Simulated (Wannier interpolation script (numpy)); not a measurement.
# CaTl: orbital against spin Hall effect

CaTl (space group Pm3̄m, No. 221); a = 3.847 Å. Bands with spin–orbit coupling from PBE in Quantum ESPRESSO were turned into Wannier functions on 4 × 4 × 4 k-points and interpolated to 80 × 80 × 80 for the sum, with Fermi occupations at 300 K. Both curves are the component with angular momentum along z, current along x and field along y. The orbital current counts angular momentum about the atoms, in d and f shells and in the p shells of p-block atoms. Counting the metals' outer p shells too can change it greatly.

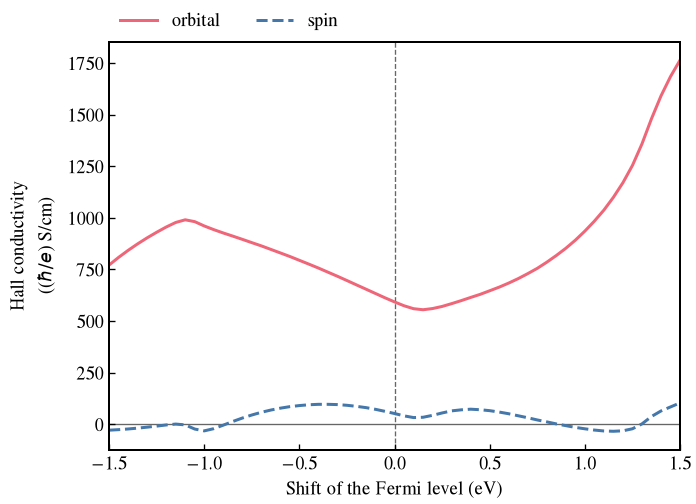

At the Fermi level the orbital Hall conductivity is 593 (ħ/e) S/cm and the spin Hall conductivity 52 (ħ/e) S/cm. The orbital part is about 11 times as large and has the same sign. The shift moves the filling alone; the bands stay those of the pure crystal. What impurities add to the effect isn't part of this sum.

Unless a measurement is named, the values are calculated.

Wall times in the study that this comes from, which may hold more runs than are used here (PBE, spin-orbit, CaTl, 2 atoms, cutoff 789.1 eV), on shared hosts:

| program | run | k-mesh | hardware | wall time |
| --- | --- | --- | --- | --- |
| Quantum ESPRESSO's pw.x | SCF | 6×6×6 | 2 MPI ranks of Arm Neoverse V2 | 36 s |
| Quantum ESPRESSO's pw.x | states at fixed density | 4×4×4 | 2 MPI ranks of Arm Neoverse V2 | 3 min |
| Wannier interpolation script | sums over meshes up to 80×80×80 | 4×4×4 | 2 threads of Arm Neoverse V2 | 27 s |

Each time is that of one step. Some steps read the files of earlier runs, which need not all be listed here.
